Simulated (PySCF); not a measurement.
Run report: SiPH6S (charge +1), energy and gradient calculation

- system: SiPH6S, charge +1, SMILES [PH3+][SiH2]S
- method: PBE0/def2-SVP, RKS (PySCF 2.14.0)

The geometry comes from this level: GFN2-xTB. Figures and captions count atoms from 1; the log counts them from 0 in places.

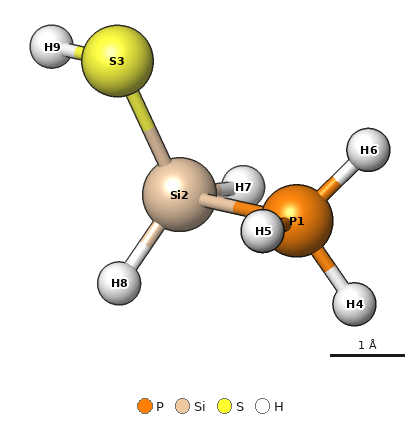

Figure 1. The structure as given in the input (ball-and-stick view, seen at a tilt; atoms are numbered from 1 in the order of the input). Bond lengths as drawn: H–P 1.38 Å, H–S 1.33 Å, H–Si 1.46 Å, P–Si 2.35 Å and S–Si 2.12 Å.

### The input (job.py)
```python
import pyscf.grad
from pyscf import gto, dft

molecule = gto.Mole()
molecule.atom = '''
P     -1.386927     1.537330    -1.668874
Si     0.793307    -1.708558     0.435998
S      1.852895     0.329436     3.721759
H     -2.399574     0.947187    -3.990610
H     -0.065082     3.698402    -2.260169
H     -3.463528     2.569498    -0.490573
H     -1.199296    -3.588930     0.727148
H      2.791069    -2.271942    -1.375513
H      3.077136    -1.512442     4.900816
'''
molecule.basis = 'def2-svp'
molecule.spin = 0
molecule.verbose = 4
molecule.unit = 'bohr'
molecule.charge = 1
molecule.max_memory = 1860
molecule.build()

mf = dft.RKS(molecule)
mf.xc = 'pbe0'
mf.grids.level = 5
mf.conv_tol = 1e-10
mf.kernel()
if not mf.converged:
    mf = mf.newton().run(mf.mo_coeff, mf.mo_occ)

e_final = mf.e_tot
print('E = %.10f Eh' % e_final)
grad = mf.Gradients().kernel()
mf.analyze()
```

Hardware: 1 thread of Intel Xeon @ 2.70GHz, 189 GiB of memory available, shared host.

Run as:
```bash
OMP_NUM_THREADS=1 python job.py
```

### Output
```
PySCF version 2.14.0

[INPUT] num. atoms = 9
[INPUT] num. electrons = 50
[INPUT] charge = 1
[INPUT] spin (= nelec alpha-beta = 2S) = 0
[INPUT] symmetry False subgroup None
[INPUT] Mole.unit = bohr
[INPUT] Symbol           X                Y                Z      unit          X                Y                Z       unit  Magmom
[INPUT]  1 P     -0.733930161610   0.813520001664  -0.883130088697 AA   -1.386927000000   1.537330000000  -1.668874000000 Bohr   0.0
[INPUT]  2 Si     0.419799985663  -0.904129957135   0.230720205607 AA    0.793307000000  -1.708558000000   0.435998000000 Bohr   0.0
[INPUT]  3 S      0.980509808228   0.174330023657   1.969470047336 AA    1.852895000000   0.329436000000   3.721759000000 Bohr   0.0
[INPUT]  4 H     -1.269799876716   0.501229774880  -2.111739869669 AA   -2.399574000000   0.947187000000  -3.990610000000 Bohr   0.0
[INPUT]  5 H     -0.034439911241   1.957110055221  -1.196029927628 AA   -0.065082000000   3.698402000000  -2.260169000000 Bohr   0.0
[INPUT]  6 H     -1.832820086983   1.359719785105  -0.259600051893 AA   -3.463528000000   2.569498000000  -0.490573000000 Bohr   0.0
[INPUT]  7 H     -0.634640112348  -1.899179967587   0.384790150566 AA   -1.199296000000  -3.588930000000   0.727148000000 Bohr   0.0
[INPUT]  8 H      1.476970108905  -1.202259930932  -0.727890132924 AA    2.791069000000  -2.271942000000  -1.375513000000 Bohr   0.0
[INPUT]  9 H      1.628350246102  -0.800349839238   2.593400142112 AA    3.077136000000  -1.512442000000   4.900816000000 Bohr   0.0

nuclear repulsion = 205.482236088647
number of shells = 42
number of NR pGTOs = 150
number of NR cGTOs = 84
basis = def2-svp
ecp = {}

******** <class 'pyscf.dft.rks.RKS'> ********
method = RKS
initial guess = minao
damping factor = 0
level_shift factor = 0
DIIS = <class 'pyscf.scf.diis.CDIIS'>
diis_start_cycle = 1
diis_space = 8
diis_damp = 0
SCF conv_tol = 1e-10
SCF conv_tol_grad = None
SCF max_cycles = 50
direct_scf = True
direct_scf_tol = 1e-13
XC library pyscf.dft.libxc version 7.0.0
    S. Lehtola, C. Steigemann, M. J.T. Oliveira, and M. A.L. Marques.,  SoftwareX 7, 1–5 (2018)
XC functionals = pbe0
radial grids:
    Treutler-Ahlrichs [JCP 102, 346 (1995); DOI:10.1063/1.469408] (M4) radial grids

becke partition: Becke, JCP 88, 2547 (1988); DOI:10.1063/1.454033
pruning grids: <function nwchem_prune>
grids dens level: 5
symmetrized grids: False
atomic radii adjust function: <function treutler_atomic_radii_adjust>
small_rho_cutoff = 0
Set gradient conv threshold to 1e-05
Initial guess from minao.
tot grids = 271432
init E= -1031.93847309616
  HOMO = -0.305225752665259  LUMO = -0.0508929951158934  gap/eV = 6.92075
cycle= 1 E= -1031.63735721845  delta_E= 0.301  |g|= 0.281  |ddm|= 2.66
  HOMO = -0.424153050725368  LUMO = -0.250099009882908  gap/eV = 4.73625
cycle= 2 E= -1031.63658917408  delta_E= 0.000768  |g|= 0.297  |ddm|= 0.89
  HOMO = -0.45196230571102  LUMO = -0.212708717481916  gap/eV = 6.51042
cycle= 3 E= -1031.6672203103  delta_E= -0.0306  |g|= 0.0317  |ddm|= 0.513
  HOMO = -0.447595409668006  LUMO = -0.210747310344257  gap/eV = 6.44497
cycle= 4 E= -1031.66757525566  delta_E= -0.000355  |g|= 0.00843  |ddm|= 0.0637
  HOMO = -0.448067809118511  LUMO = -0.210516772963485  gap/eV = 6.46409
cycle= 5 E= -1031.6675987628  delta_E= -2.35e-05  |g|= 0.00158  |ddm|= 0.0141
  HOMO = -0.448110502374753  LUMO = -0.2105115002208  gap/eV = 6.46540
cycle= 6 E= -1031.66759952667  delta_E= -7.64e-07  |g|= 0.000378  |ddm|= 0.00256
  HOMO = -0.448084858318937  LUMO = -0.210523977406625  gap/eV = 6.46436
cycle= 7 E= -1031.66759957638  delta_E= -4.97e-08  |g|= 7.81e-05  |ddm|= 0.000527
  HOMO = -0.448080295971798  LUMO = -0.210524923154488  gap/eV = 6.46421
cycle= 8 E= -1031.6675995786  delta_E= -2.22e-09  |g|= 1.41e-05  |ddm|= 0.000111
  HOMO = -0.448083852965995  LUMO = -0.21052678032759  gap/eV = 6.46426
cycle= 9 E= -1031.66759957867  delta_E= -6.57e-11  |g|= 4.12e-06  |ddm|= 2.53e-05
  HOMO = -0.448082303336663  LUMO = -0.210526130550473  gap/eV = 6.46423
```

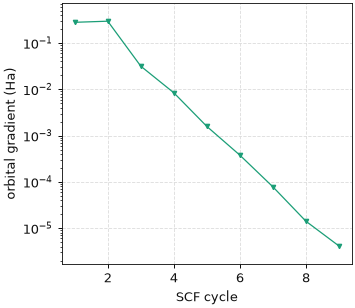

Figure 2. Convergence of the self-consistent field: orbital gradient against the SCF cycle. The residual falls almost steadily, with no more than small rises.

```
Extra cycle  E= -1031.66759957867  delta_E= -2.05e-12  |g|= 3.44e-06  |ddm|= 9.91e-06
converged SCF energy = -1031.66759957867
E = -1031.6675995787 Eh

******** <class 'pyscf.grad.rks.Gradients'> for <class 'pyscf.dft.rks.RKS'> ********
unit = Eh/Bohr
grid_response = False
--------------- RKS gradients ---------------
         x                y                z
0 P    -0.0055838376     0.0080010281    -0.0053976239
1 Si    -0.0008680025    -0.0129297599    -0.0098839342
2 S     0.0088763942    -0.0150236711     0.0074956650
3 H     0.0050160794     0.0102325253     0.0161505532
4 H    -0.0153055036    -0.0124473135     0.0013280811
5 H     0.0138715394    -0.0027598125    -0.0139085298
6 H     0.0066592092     0.0077284654     0.0011638653
7 H    -0.0057562352     0.0036328347     0.0077451790
8 H    -0.0069082275     0.0135654638    -0.0046929307
----------------------------------------------
**** SCF Summaries ****
Total Energy =                       -1031.667599578671570
Nuclear Repulsion Energy =             205.482236088646602
One-electron Energy =                -1825.017087339852878
Two-electron Energy =                  587.867251672534508
Two-electron Coulomb Energy =          659.308199972067428
DFT Exchange-Correlation Energy =      -71.440948299532891
HOMO-LUMO gap [eV] =                     6.464232719118820
**** MO energy ****
MO #1   energy= -89.1825058455051  occ= 2
MO #2   energy= -77.4599378647875  occ= 2
MO #3   energy= -66.4749567713315  occ= 2
MO #4   energy= -8.18512353953847  occ= 2
MO #5   energy= -6.8771011613031   occ= 2
MO #6   energy= -6.12657611519511  occ= 2
MO #7   energy= -6.12379483257384  occ= 2
MO #8   energy= -6.11792384718852  occ= 2
MO #9   energy= -5.56867431880325  occ= 2
MO #10  energy= -5.01634591744845  occ= 2
MO #11  energy= -5.01625564612167  occ= 2
MO #12  energy= -5.0148107552864   occ= 2
MO #13  energy= -3.90875656568015  occ= 2
MO #14  energy= -3.90471593571402  occ= 2
MO #15  energy= -3.90260469540444  occ= 2
MO #16  energy= -0.946467639787131 occ= 2
MO #17  energy= -0.92153603784689  occ= 2
MO #18  energy= -0.74886082854075  occ= 2
MO #19  energy= -0.656980089040407 occ= 2
MO #20  energy= -0.654109406399118 occ= 2
MO #21  energy= -0.61255964171813  occ= 2
MO #22  energy= -0.577248940001072 occ= 2
MO #23  energy= -0.575232123240054 occ= 2
MO #24  energy= -0.521770227067655 occ= 2
MO #25  energy= -0.448082303336663 occ= 2
MO #26  energy= -0.210526130550473 occ= 0
MO #27  energy= -0.19801203724291  occ= 0
MO #28  energy= -0.187219762484713 occ= 0
MO #29  energy= -0.151889889899486 occ= 0
MO #30  energy= -0.119872577581536 occ= 0
MO #31  energy= -0.118084197874503 occ= 0
MO #32  energy= -0.0957821928607818 occ= 0
MO #33  energy= -0.0861161288967653 occ= 0
MO #34  energy= 0.0570716920590959 occ= 0
MO #35  energy= 0.0951244613109061 occ= 0
MO #36  energy= 0.09888315675823   occ= 0
MO #37  energy= 0.126449670876323  occ= 0
MO #38  energy= 0.136268827750265  occ= 0
MO #39  energy= 0.157344627215953  occ= 0
MO #40  energy= 0.170976273036138  occ= 0
MO #41  energy= 0.19197386955853   occ= 0
MO #42  energy= 0.227513229729214  occ= 0
MO #43  energy= 0.234374111289461  occ= 0
MO #44  energy= 0.299000418914677  occ= 0
MO #45  energy= 0.307339896115899  occ= 0
MO #46  energy= 0.334292536002857  occ= 0
MO #47  energy= 0.352833677889274  occ= 0
MO #48  energy= 0.37173613368145   occ= 0
MO #49  energy= 0.389910956027057  occ= 0
MO #50  energy= 0.410395502038376  occ= 0
MO #51  energy= 0.453189199631351  occ= 0
MO #52  energy= 0.477090229237453  occ= 0
MO #53  energy= 0.485460473086127  occ= 0
MO #54  energy= 0.491595855412298  occ= 0
MO #55  energy= 0.521708639227175  occ= 0
MO #56  energy= 0.559307891562519  occ= 0
MO #57  energy= 0.590724370740284  occ= 0
MO #58  energy= 0.670901935423869  occ= 0
MO #59  energy= 0.673805234789223  occ= 0
MO #60  energy= 0.711332740818445  occ= 0
MO #61  energy= 0.739456492900085  occ= 0
MO #62  energy= 0.778264527791984  occ= 0
MO #63  energy= 0.78114140911074   occ= 0
MO #64  energy= 0.802584465741051  occ= 0
MO #65  energy= 0.89002095349157   occ= 0
MO #66  energy= 1.00971341249227   occ= 0
MO #67  energy= 1.1528201235659    occ= 0
MO #68  energy= 1.2504141800747    occ= 0
MO #69  energy= 1.26311670980195   occ= 0
MO #70  energy= 1.32603956297338   occ= 0
MO #71  energy= 1.39373585959465   occ= 0
MO #72  energy= 1.39410258717846   occ= 0
MO #73  energy= 1.42757329024415   occ= 0
MO #74  energy= 1.44890397649409   occ= 0
MO #75  energy= 1.50592209033375   occ= 0
MO #76  energy= 1.50856823397767   occ= 0
MO #77  energy= 1.55002005899859   occ= 0
MO #78  energy= 1.57015409216923   occ= 0
MO #79  energy= 1.86194500194108   occ= 0
MO #80  energy= 1.91065563685595   occ= 0
MO #81  energy= 2.02678490789298   occ= 0
MO #82  energy= 2.06911613703618   occ= 0
MO #83  energy= 2.07709271400531   occ= 0
MO #84  energy= 2.08989376122143   occ= 0
 ** Mulliken pop on meta-lowdin orthogonal AOs  **
 ** Mulliken pop  **
pop of  0 P 1s            1.99997
pop of  0 P 2s            1.99672
pop of  0 P 3s            1.35948
pop of  0 P 4s            0.00740
pop of  0 P 2px           1.99985
pop of  0 P 2py           1.99986
pop of  0 P 2pz           1.99985
pop of  0 P 3px           1.06957
pop of  0 P 3py           1.12649
pop of  0 P 3pz           1.06666
pop of  0 P 4px           0.01003
pop of  0 P 4py           0.00869
pop of  0 P 4pz           0.01007
pop of  0 P 3dxy          0.00808
pop of  0 P 3dyz          0.00443
pop of  0 P 3dz^2         0.00514
pop of  0 P 3dxz          0.00647
pop of  0 P 3dx2-y2       0.00276
pop of  1 Si 1s           1.99999
pop of  1 Si 2s           1.99984
pop of  1 Si 3s           1.11420
pop of  1 Si 4s           0.00716
pop of  1 Si 2px          1.99989
pop of  1 Si 2py          1.99987
pop of  1 Si 2pz          1.99987
pop of  1 Si 3px          0.84066
pop of  1 Si 3py          0.69426
pop of  1 Si 3pz          0.72263
pop of  1 Si 4px          0.01270
pop of  1 Si 4py          0.01278
pop of  1 Si 4pz          0.01165
pop of  1 Si 3dxy         0.01140
pop of  1 Si 3dyz         0.01022
pop of  1 Si 3dz^2        0.00892
pop of  1 Si 3dxz         0.01114
pop of  1 Si 3dx2-y2      0.00354
pop of  2 S 1s            1.99999
pop of  2 S 2s            1.99985
pop of  2 S 3s            1.69967
pop of  2 S 4s            0.00388
pop of  2 S 2px           1.99993
pop of  2 S 2py           1.99990
pop of  2 S 2pz           1.99989
pop of  2 S 3px           1.68087
pop of  2 S 3py           1.46454
pop of  2 S 3pz           1.31498
pop of  2 S 4px           0.00294
pop of  2 S 4py           0.00208
pop of  2 S 4pz           0.00540
pop of  2 S 3dxy          0.00582
pop of  2 S 3dyz          0.00812
pop of  2 S 3dz^2         0.00367
pop of  2 S 3dxz          0.00264
pop of  2 S 3dx2-y2       0.00339
pop of  3 H 1s            0.89105
pop of  3 H 2s            0.01449
pop of  3 H 2px           0.00090
pop of  3 H 2py           0.00018
pop of  3 H 2pz           0.00427
pop of  4 H 1s            0.88899
pop of  4 H 2s            0.01479
pop of  4 H 2px           0.00121
pop of  4 H 2py           0.00383
pop of  4 H 2pz           0.00033
pop of  5 H 1s            0.88891
pop of  5 H 2s            0.01480
pop of  5 H 2px           0.00344
pop of  5 H 2py           0.00097
pop of  5 H 2pz           0.00097
pop of  6 H 1s            1.02342
pop of  6 H 2s            0.00896
pop of  6 H 2px           0.00237
pop of  6 H 2py           0.00224
pop of  6 H 2pz           0.00031
pop of  7 H 1s            1.02346
pop of  7 H 2s            0.00897
pop of  7 H 2px           0.00296
pop of  7 H 2py           0.00023
pop of  7 H 2pz           0.00173
pop of  8 H 1s            0.83659
pop of  8 H 2s            0.01322
pop of  8 H 2px           0.00198
pop of  8 H 2py           0.00269
pop of  8 H 2pz           0.00191
 ** Mulliken atomic charges  **
charge of    0P =      0.31848
charge of    1Si =      0.53927
charge of    2S =     -0.19756
charge of    3H =      0.08912
charge of    4H =      0.09084
charge of    5H =      0.09091
charge of    6H =     -0.03731
charge of    7H =     -0.03736
charge of    8H =      0.14361

WARN: System has nonzero charge 1; the dipole moment is origin-dependent.
Location of origin: [0. 0. 0.]

Dipole moment(X, Y, Z, Debye): -0.91758,  0.24202, -1.58505
```

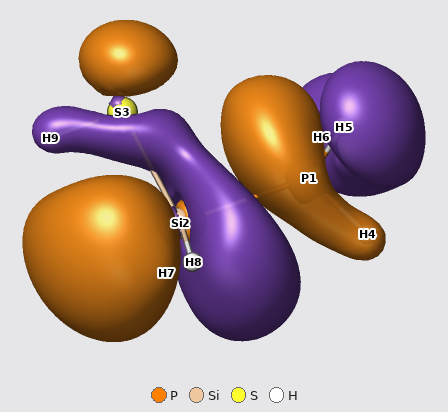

Figure 3. One frontier orbital at ±0.06 Å⁻³ᐟ² (orange and purple are the two phases), seen at a tilt. The LUMO, at −5.73 eV. It lies mainly on Si2 (50 %) and P1 (25 %).

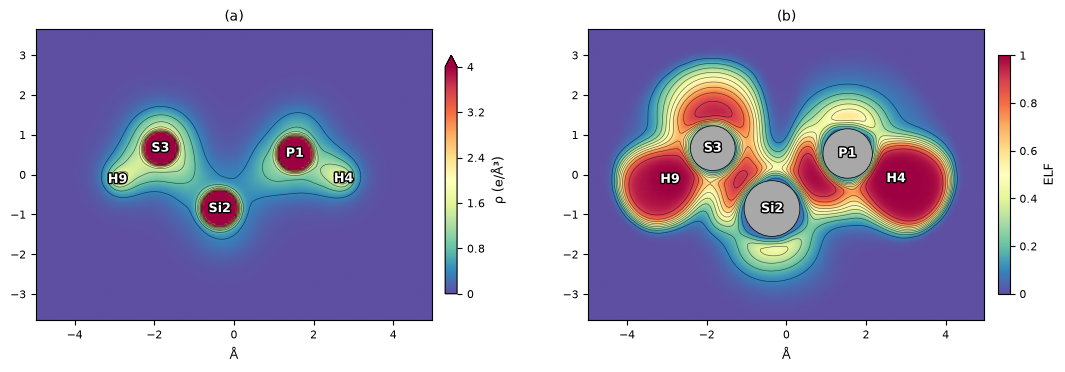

Figure 4. (a) total electron density; (b) ELF on the plane of atoms Si2, P1 and H4. Grey discs, where drawn, cover atomic cores. Atoms in the plane: P, Si, S and H. Si–S (2.12 Å): ρ is about 0.84 e/Å³ halfway; the ELF peaks at about 0.90 between the atoms, which marks localised, shared-pair bonding. S–H (1.33 Å): ρ is about 1.5 e/Å³ halfway; the ELF climbs to about 1 towards the hydrogen, as it does in any bond to H. P–H (1.38 Å): ρ is about 1.2 e/Å³ halfway; the ELF climbs to about 1 towards the hydrogen.

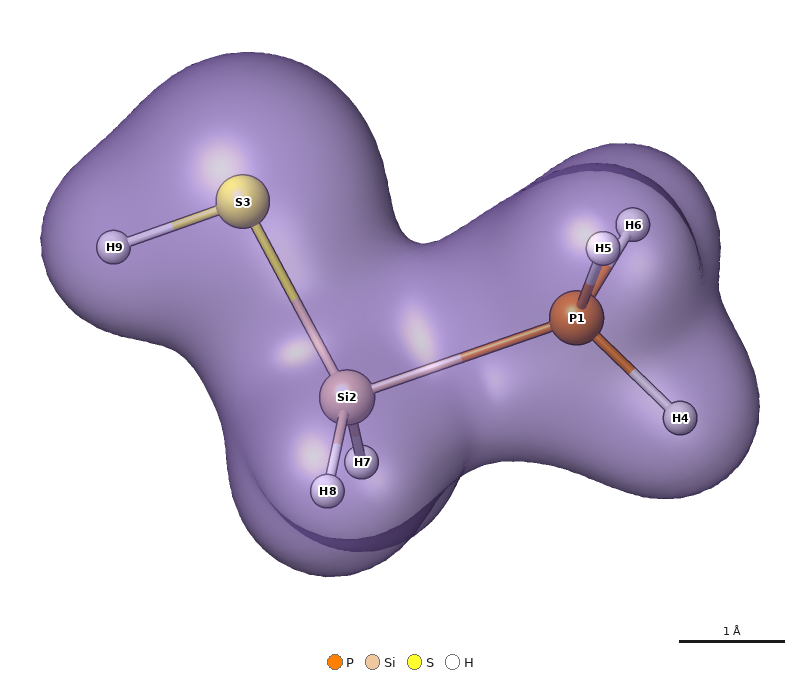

Figure 5. Isosurface of the total electron density at 0.1 e/Å³ (purple), seen at a tilt. At this value the surface is in one piece. On the grid the lowest density along these lines, outside the cores, is 0.68 e/Å³ (Si–S, 2.12 Å), 0.49 e/Å³ (Si–P, 2.35 Å), 1.5 e/Å³ (S–H, 1.33 Å) and 1.2 e/Å³ (P–H, 1.38 Å).

### Results in brief

| quantity | value |
| --- | --- |
| outcome | converged |
| total energy | −1031.667600 hartree |
| basis functions | 84 |
| largest force | 1.020 eV/Å |
| HOMO | −12.19 eV |
| LUMO | −5.73 eV |
| wall time | 39 s |
| peak memory | 0.82 GiB |

### Notes

Also noted for this run: dipole of an ion depends on the origin.
